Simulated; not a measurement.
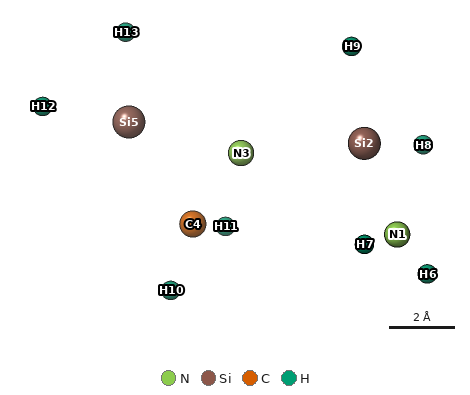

**Figure 1.** The structure as given in the input (ball-and-stick view, seen at an oblique angle; atoms are numbered from 1 in the order of the input). Sticks are drawn by distance; a stretched bond gets none, so the picture shows separate pieces.

## Single-point calculation, with input and output: CH8N2Si2

The run: single-point calculation of CH8N2Si2. Method and program: RKS wB97X-V/def2-TZVP.

Some settings of this run were made unusual or wrong on purpose. The geometry was changed on purpose from one at this level: PBE0-D4/def2-TZVP. Figures and captions count atoms from 1; the log counts them from 0 in places.

## Input
```yaml
crystal:
  periodic: [false, false, false]
  atoms:
    - {symbol: N, position_ang: [-4.840993, -2.420921, 0.120421]}
    - {symbol: Si, position_ang: [-2.076357, -1.644539, 2.094269]}
    - {symbol: N, position_ang: [0.811886, 0.626520, 0.175309]}
    - {symbol: C, position_ang: [2.986883, 0.021872, -2.683693]}
    - {symbol: Si, position_ang: [3.485518, 3.209905, -0.408372]}
    - {symbol: H, position_ang: [-4.785490, -3.966723, -0.736517]}
    - {symbol: H, position_ang: [-6.400766, -0.631918, -0.298838]}
    - {symbol: H, position_ang: [-0.298062, -4.553151, 2.418625]}
    - {symbol: H, position_ang: [-2.359482, 0.247093, 4.844428]}
    - {symbol: H, position_ang: [1.544756, 0.631332, -4.667678]}
    - {symbol: H, position_ang: [3.829355, -1.539033, -2.532835]}
    - {symbol: H, position_ang: [2.724136, 6.638302, -0.730332]}
    - {symbol: H, position_ang: [5.655086, 3.334768, 1.908373]}
basis:
  gaussian: {orbitals: def2-TZVP}
hamiltonian: {xc: {name: wB97X-V}}
output: {forces: true}
```

Run on 4 threads of Arm Neoverse V1, 23 GiB of memory available, shared host.

Launch command:
```bash
dft run in.yaml --threads 4 --pin off --events-out ev --progress --plain --max-ram 10444MiB
```

## What the program printed
```
Functional definition: wB97X-V
  name "wB97X-V"
  cite "Mardirossian & Head-Gordon, Phys. Chem. Chem. Phys. 16, 9904 (2014) doi:10.1039/C3CP54374A"
  cite "Becke, J. Chem. Phys. 107, 8554 (1997) doi:10.1063/1.475007"
  cite "Vydrov & Van Voorhis, J. Chem. Phys. 133, 244103 (2010) doi:10.1063/1.3521275"
  parameter omega = 0.3/bohr
  parameter cx = 0.167
  parameter cx1 = 0.603
  parameter cx2 = 1.194
  parameter css0 = 0.556
  parameter css1 = -0.257
  parameter cos0 = 1.219
  parameter cos1 = -1.850
  parameter b = 6.0
  parameter c = 0.01
  exchange = spin_sum(e_x_unif_sr(omega)*poly(b97_u_x, 1 - cx, cx1, cx2)) + cx*exact_x_sr(omega) + exact_x_lr(omega)
  correlation = spin_sum(e_c_pw_same_spin*poly(b97_u_same, css0, css1))
      + integral(e_c_pw_opposite_spin*poly(b97_u_opposite, cos0, cos1)) + vv10(b, c)
1346 factors; their error is unknown
371 factors; integrals over basis functions are off by at most 4.8e-5 eV
mean field evaluation 1: about -19772.2279 eV, gradient 1.3e2 eV
mean field evaluation 2: about -19424.0290 eV, gradient 1.9e2 eV
mean field evaluation 4: about -19617.9637 eV, gradient 1.6e2 eV
mean field evaluation 8: about -19839.7229 eV, gradient 9.2e0 eV
mean field evaluation 16: about -19843.1910 eV, gradient 8.6e-2 eV
mean field evaluation 32: about -19843.2785 eV, gradient 9.0e-6 eV
mean field -19843.27849293 eV, -729.2270343579 hartree, gradient 1.9e-7 eV, S^2 0.000000; 6 other end points of the search recorded, 0 dependent functions left out
the calculation of the forces begins
reference -19843.27848799 eV, -729.2270341762 hartree; 28, 28 occupied and 187, 187 virtual orbitals, 1346 factors
Total energy: -19843.27848799 eV, -729.2270341762 hartree
Atom 0 at    -4.840993    -2.420921     0.120421 Å, force    -0.700728    -2.144411    -0.918153 eV/Å
Atom 1 at    -2.076357    -1.644539     2.094269 Å, force     0.373629    -0.167969     0.235935 eV/Å
Atom 2 at     0.811886     0.626520     0.175309 Å, force    -0.014129    -0.061285     0.130045 eV/Å
Atom 3 at     2.986883     0.021872    -2.683693 Å, force     0.793094    -2.398972    -0.851611 eV/Å
Atom 4 at     3.485518     3.209905    -0.408372 Å, force     0.591758     1.043735     1.324154 eV/Å
Atom 5 at    -4.785490    -3.966723    -0.736517 Å, force    -0.212757     4.290912     1.703024 eV/Å
Atom 6 at    -6.400766    -0.631918    -0.298838 Å, force     1.675802    -1.943179     0.010034 eV/Å
Atom 7 at    -0.298062    -4.553151     2.418625 Å, force    -0.760972     1.198319    -0.105979 eV/Å
Atom 8 at    -2.359482     0.247093     4.844428 Å, force     0.089400    -0.865785    -1.217699 eV/Å
Atom 9 at     1.544756     0.631332    -4.667678 Å, force     1.391451    -0.909637     1.741872 eV/Å
Atom 10 at     3.829355    -1.539033    -2.532835 Å, force    -2.212310     3.425922    -0.754963 eV/Å
Atom 11 at     2.724136     6.638302    -0.730332 Å, force     0.311550    -1.376998     0.124510 eV/Å
Atom 12 at     5.655086     3.334768     1.908373 Å, force    -1.325789    -0.090652    -1.421167 eV/Å
Dipole moment:    -0.427035    -0.984426    -0.126765 e Å
```

## What the run reported

```json
{"quantity": "outcome", "value": "converged"}
{"quantity": "total energy", "value": "−19843.2785 eV"}
{"quantity": "SCF solution under orbital rotations", "value": "stable"}
{"quantity": "largest force (length of the vector)", "value": "4.621 eV/Å"}
{"quantity": "dipole moment", "value": "5.19 D"}
{"quantity": "wall time", "value": "50 s (CPU time 3.2 min)"}
{"quantity": "peak memory", "value": "0.72 GiB"}
```

## Diagnosis

The input was spoiled on purpose: apart. The run converged all the same; its numbers are those of the faulty input and shouldn't be used.
